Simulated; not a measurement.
Single-point calculation of Ba₈Ti₇SiO₂₄ (part 1 of 2)

The run: single-point calculation of Ba₈Ti₇SiO₂₄ (defect cell, 40 atoms in the cell). Method and program: DFT PBE, scalar-relativistic, plane waves, PAW, spin-polarised.

The structure derives from an entry of the Crystallography Open Database.

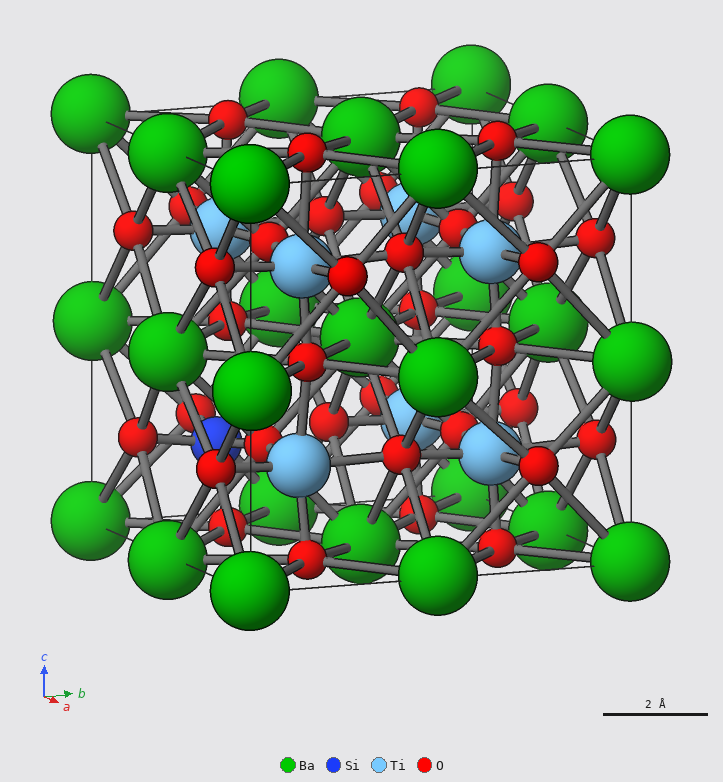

Figure 1. The structure as given in the input (ball-and-stick view of the cell of the calculation, seen slightly off an axis). An atom can appear more than once, as a periodic image.

Summary

| quantity | value |
| --- | --- |
| outcome | converged |
| electrons treated | 312 |
| free energy | −79410.3616 eV |
| Fermi energy | 11.280 eV |
| gap on the k-point mesh | 2.41 eV |
| net moment of the cell | 0.00 μB |
| integrated absolute moment | 0.00 μB |
| largest force (length of the vector) | 0.015 eV/Å |
| hardware | 4 threads of AMD EPYC (Zen 3), 16 GiB of memory available, shared host |
| wall time | 4.3 min (CPU time 17 min) |
| peak memory | 3.2 GiB |

Input
```yaml
crystal:
  lattice:
    - [7.9996, 0.0, 0.0]
    - [0.0, 7.9996, 0.0]
    - [0.0, 0.0, 8.036]
  atoms:
    - { symbol: Ba, position: [-0.0052161945, -0.0004755189, 0.0034425109] }
    - { symbol: Ba, position: [0.000502917, 0.0026607184, 0.4954154685] }
    - { symbol: Ba, position: [-6.61466e-05, 0.4920237699, 0.0061621332] }
    - { symbol: Ba, position: [0.0037692745, 0.4909320074, 0.4946192507] }
    - { symbol: Ba, position: [0.49916094, -0.0088133601, -0.0051623198] }
    - { symbol: Ba, position: [0.4936889362, -0.005941109, 0.5047028967] }
    - { symbol: Ba, position: [0.4942594045, 0.5010840154, -0.0027027707] }
    - { symbol: Ba, position: [0.490506436, 0.4996397191, 0.5035628228] }
    - { symbol: Si, position: [0.2516139029, 0.2221290912, 0.2245999987] }
    - { symbol: Ti, position: [0.2420578643, 0.2409490057, 0.7463142267] }
    - { symbol: Ti, position: [0.2423612933, 0.7417943138, 0.2435958156] }
    - { symbol: Ti, position: [0.2366309135, 0.7433742013, 0.7461935035] }
    - { symbol: Ti, position: [0.7172485845, 0.2433684244, 0.2465893117] }
    - { symbol: Ti, position: [0.7423309306, 0.2420536489, 0.7408389219] }
    - { symbol: Ti, position: [0.7422132461, 0.7382570314, 0.2453639909] }
    - { symbol: Ti, position: [0.7451002642, 0.7385140235, 0.7410342469] }
    - { symbol: O, position: [0.2601074009, 0.2494605141, 0.0162529742] }
    - { symbol: O, position: [0.2582602969, 0.250474742, 0.5219679276] }
    - { symbol: O, position: [0.2520402047, 0.7553935229, 0.0092062351] }
    - { symbol: O, position: [0.2509108412, 0.7550055707, 0.5115254364] }
    - { symbol: O, position: [0.7470220335, 0.2545489851, 0.0193944164] }
    - { symbol: O, position: [0.7483896755, 0.254546893, 0.5053958966] }
    - { symbol: O, position: [0.7541028987, 0.7516754693, 0.0137981953] }
    - { symbol: O, position: [0.7553647229, 0.7523094571, 0.5099361472] }
    - { symbol: O, position: [0.2602656593, 0.0125461084, 0.2534280418] }
    - { symbol: O, position: [0.2523262397, 0.0038573915, 0.7602925639] }
    - { symbol: O, position: [0.2585931654, 0.5156752, 0.2545225822] }
    - { symbol: O, position: [0.2513187923, 0.5066075914, 0.7598716667] }
    - { symbol: O, position: [0.7473314158, 0.0140387066, 0.2594529297] }
    - { symbol: O, position: [0.7544409589, 0.0082273719, 0.7562378239] }
    - { symbol: O, position: [0.7486124827, 0.5004173635, 0.2595046134] }
    - { symbol: O, position: [0.7555518797, 0.505054376, 0.7568773521] }
    - { symbol: O, position: [0.0457615423, 0.2541342976, 0.2580171582] }
    - { symbol: O, position: [0.0034587132, 0.2530425809, 0.7596584499] }
    - { symbol: O, position: [0.0037051813, 0.7550971236, 0.2575742714] }
    - { symbol: O, position: [0.0043123755, 0.7538805748, 0.7583584374] }
    - { symbol: O, position: [0.47660145, 0.2529847055, 0.256857616] }
    - { symbol: O, position: [0.5092588127, 0.2538588491, 0.7596382186] }
    - { symbol: O, position: [0.5089181396, 0.7551746122, 0.2584730698] }
    - { symbol: O, position: [0.5088207279, 0.7516859808, 0.7558716429] }
magnetization:
  spin_polarized: true
basis:
  ecutwfc: 420
  fft_grid_basis: typed
kpoints:
  mp_grid: { grid: [2, 2, 2] }
hamiltonian:
  xc: pbe
  pseudopotentials: { kind: paw }
scf:
  occupations: { method: gaussian, width: 0.05 }
  n_extra_bands: 15
output:
  forces: true
  stress: false
  eigenvalues: true
  bader: false
  write_density: false
  volumetric_format: npy
  populations: true
  band_densities: [{ e_range: [-1.81, -1.2] }, { e_range: [1.2, 1.81] }]
  dos:
    e_range: [-30, 8]
    de: 0.02
    method: { smearing: { sigma: 0.03, scheme: gaussian } }
    projected: { site_lists: { Ba: [Ba], O: [O], Si: [Si], Ti: [Ti] } }
checkpoint:
  read: start.run
  write: ck
  compress: false
  write_wavefunctions: false
  write_every: 100000
```

Launch command:
```bash
dft run input.yaml --threads 4 --pin off --max-ram 10240MiB --backend cpu --events-out ev --progress --plain --runs-dir out
```

What the program printed
```
Warning: checkpoint.read: spin seed differs: saved 406cf24061ae…, current 742932df1470…; the loaded state replaces the seed-built initial guess (but the starting_ns of a DFT+U solve that opens without the state's occupation matrices), so the run may converge into the producing seed's basin, or, where the symmetry group that follows from this deck's starting moments and starting_ns does not hold the saved magnetisation, lose that magnetisation at its first build. Where atoms have moved since the state was saved, this difference can also decide whether moments are moved with them. A self-consistent run of this deck without the state starts from its starting moments and, under a DFT+U term, its starting_ns
scf.n_extra_bands = 15 over 156 filled bands (N_el = 312.0): the run solves 171 bands
Engine: dft, x86_64-unknown-linux-gnu
Pseudopotentials: kind: paw
Pseudopotential: Ba, paw, valence charge 10, recommended cutoff 420 eV (normal), Ba.paw
Pseudopotential: Si, paw, valence charge 4, recommended cutoff 420 eV (normal), Si.paw
Pseudopotential: Ti, paw, valence charge 12, recommended cutoff 420 eV (normal), Ti.paw
Pseudopotential: O, paw, valence charge 6, recommended cutoff 420 eV (normal), O.paw
Functional definition: PBE
  parameter kappa = 0.804
  parameter beta = 0.06672455060314922
  exchange = pbe_x(kappa = kappa, mu = beta*pi^2/3)
  correlation = pbe_c(beta = beta)
Crystal: 40 atoms, lattice volume = 514.253 Å³
Basis set: ecut = 420 eV, 10011 PW (Γ), exchange–correlation on 108×108×108 points (8 copies of the dense FFT grid, shifted against one another)
Bands: 171, of which v1, the nominal top of the filled ones, is band 156 counted from 1 (155 counted from 0)
Symmetry: 1 space group operations
Space group: P1 (ITA 1), of the structure as read, at distance tolerance 8.0e-5 Å
k-points: 8
Non-local potential: Ba, projectors of the file, l = 0: 3, l = 1: 2, l = 2: 2, l = 3: 2
Non-local potential: Si, projectors of the file, l = 0: 2, l = 1: 2, l = 2: 2
Non-local potential: Ti, projectors of the file, l = 0: 3, l = 1: 2, l = 2: 3, l = 3: 1
Non-local potential: O, projectors of the file, l = 0: 2, l = 1: 2, l = 2: 1
PAW form: soft (Blöchl's): semilocal exchange-correlation on the pseudo side does not see the compensation charge
PAW one-centre angular grid: Ba, 194 points (default); XC on 64 Gauss nodes
PAW one-centre angular grid: Si, 110 points (default); XC on 64 Gauss nodes
PAW one-centre angular grid: Ti, 590 points (default); XC on 64 Gauss nodes
PAW one-centre angular grid: O, 110 points (default); XC on 64 Gauss nodes
Initial density: read from a saved state, or passed on in memory by an earlier SCF of this step, an earlier step, the calling program or the single point that the run made first
Stability of the state it starts from, as read at its close in the collinear treatment: not read negative (Ritz values of 1 − χ₀K, real part plus size of imaginary part, from 0.98 to 1.1, by its mixing steps under no symmetry); its run was given moments
Initial wavefunctions: pseudopotential atomic-orbital guess
Functional: x = pbe(κ = 0.804, μ = 0.2195149727645171), c = pbe(β = 0.06672455060314922)
iter 1 solved again at ethr=1.05e-7 eV; its pass at ethr=3.10e-3 eV (dr2=3.29e-4 eV) is discarded
SCF iter   1: F=—  HF=-79410.360819 eV  |F-HF|=—  |Δ(HF+E_count)|=         —  Δρ=1.47e-6 (↑1.46e-6 ↓1.47e-6)  dr2=4.41e-8  dr2_m=9.72e-12  M=0.000 μB ∫|m|=0.000 μB  β_m=0.30  ethr=1.05e-7  ⟨swp⟩=3.9  Hψ=20346  notcnv=0
eigensolver tolerance schedule: the retry pair's looser diagonalisation over-reported the residual by 7459.62 of it (diagonalisation noise at 0.34 of the residual, at the tolerance the schedule requests for it); recorded, not acted on — ethr = c·dr2/N_el stays at c = 1.0e-1
preconditioner: auto → Resta (q_TF=auto, 2.510 Å⁻¹)  ε∞=6.7  [insulator: Δε(μ)=2.414 eV  Ē_g=10.971 eV  σ=0.050 eV  W_gap=1.00  n_scr=146 (ndim 8)  ℏωp=26.2 eV  f_vac=0.000  D(μ)=0.00/eV (n_scr^D=0)  ε∞_Penn≈6.7]
spin=Collinear: Resta preconditioning applied to the charge; magnetization (m = ρ↑ − ρ↓) channel mixes plain (no charge-response kernel on spin).
SCF iter   2: F=—  HF=-79410.361578 eV  |F-HF|=—  |Δ(HF+E_count)|=   7.59e-4  Δρ=8.81e-7 (↑8.74e-7 ↓8.81e-7)  dr2=1.69e-8  dr2_m=5.98e-12  M=0.000 μB ∫|m|=0.000 μB  β_m=0.42  ethr=1.41e-11  ⟨swp⟩=9.4  Hψ=13096  notcnv=0
SCF iter   3: F=-79410.361578 eV  HF=-79410.361578 eV  |F-HF|=1.37e-9  |Δ(HF+E_count)|=   4.21e-9  Δρ=5.50e-7 (↑5.44e-7 ↓5.50e-7)  dr2=7.61e-9  dr2_m=2.25e-12  M=0.000 μB ∫|m|=0.000 μB  ethr=5.41e-12  ⟨swp⟩=1.0  Hψ=5536  notcnv=0
SCF 1 converged in 3 iterations: F = -79410.361578 eV  dr2 = 7.61e-9
  greatest PAW one-centre occupation: 0.999 electrons in one spin orbital (limit 2), on the Ti atom at site 11 (counted from 0), in its partial waves of l = 0
NSCF: frozen V_eff on 8 k-points
SCF converged after 3 iterations
Magnetization: 0.0000 μB (156.0000 up, 156.0000 down)
Absolute magnetization: 0.0000 μB (∫|ρ↑−ρ↓|, with the PAW one-centre terms)
Spin contamination: 0.0000 ħ² per cell (⟨S²⟩ above its minimum at these occupations)
Per-site moments (μB) at R_I (Å): [(6.615867351822814e-9, 1.140543705295324), (4.829872010729762e-9, 1.1353657303328129), (7.075467568680933e-9, 1.1356550688553215), (4.630707095044868e-9, 1.1157525519613893), (6.965961877950487e-9, 1.1194152494350207), (4.545346964991285e-9, 1.1245354747749101), (6.879082648737661e-9, 1.123571850748312), (4.594694431093467e-9, 1.1256418346508135), (4.406055431199117e-8, 0.6963075639838121), (9.191763121365372e-9, 0.7462560609865475), (8.519649565482836e-8, 0.748952134411959), (-1.6526516775539555e-9, 0.7684551458435743), (6.939786781042379e-8, 0.7603939416726968), (2.0021731451575115e-9, 0.7726027366098702), (-3.194501624560358e-9, 0.7698822498743415), (-1.5424844599599732e-9, 0.7681540483529915), (-1.4311011573899912e-7, 0.6970667282092597), (4.3808451538464e-8, 0.7462560609865475), (3.907104540823631e-9, 0.7789162337064319), (1.5164931039621217e-9, 0.7802599300002737), (-1.0830592351270215e-8, 0.7603939416726968), (-4.705032802812652e-9, 0.7818020501021998), (3.2737733233047047e-9, 0.7698822498743415), (2.132662863712328e-9, 0.7681540483529915), (-1.4783194591857945e-7, 0.6987435935228501), (-1.988905973368997e-9, 0.7844662786245721), (-2.534159840214978e-7, 0.748952134411959), (-1.2978475651044721e-9, 0.784104679043636), (-8.986800035676952e-9, 0.7644235557696988), (-9.290386608905912e-10, 0.7743066142780177), (-4.005748370594507e-9, 0.7865137091129814), (1.4903210085120427e-9, 0.7729361572791448), (-1.6573818477846458e-7, 0.6963075639838121), (-4.7888593884821566e-9, 0.7895885425590607), (3.212044746586395e-9, 0.7901081541150504), (3.0430886037323804e-9, 0.7684551458435743), (-2.2906924243435778e-7, 0.7569616521708776), (-6.564613174353678e-10, 0.7726027366098702), (5.805987851915616e-9, 0.7730790636872815), (2.1157235972536625e-9, 0.7824414395050787)]
Free energy (F): -79410.361578 eV
Harris-Foulkes:  -79410.361578 eV  (|F-HF|=1.37e-9)
Internal energy: -79410.361578 eV  (E = F + TS)
E sigma→0 (E₀):  -79410.361578 eV
Fermi energy:    11.279683 eV
--- Per-component energies (eV) ---
  E_band       = -973.507776
  E_kinetic    = 7548.675527
  E_local      = -16222.818823  (includes V_loc(G=0)·N_el)
  E_nonlocal   = 1651.939150
  E_hartree    = 6329.867773
  E_xc         = -3891.583942
  E_vxc        = -4296.920989  (∫ρ·V_xc dr)
  E_paw        = -53428.780644  (= ΣΔE_a)
  E_vpaw       = -2314.175283  (= ΣTr[D̂ρ^β])
  E_aug_tail   = 0.058921  (compensation charges beyond the density's cutoff)
  E_ewald      = -21397.719541
  E_smearing   = -0.000000  (= −TS)
  E_closure    = 0.000000  (closes the sum)
  Σ components = -79410.361578   (vs F -79410.361578, Δ=0.00e0)
```
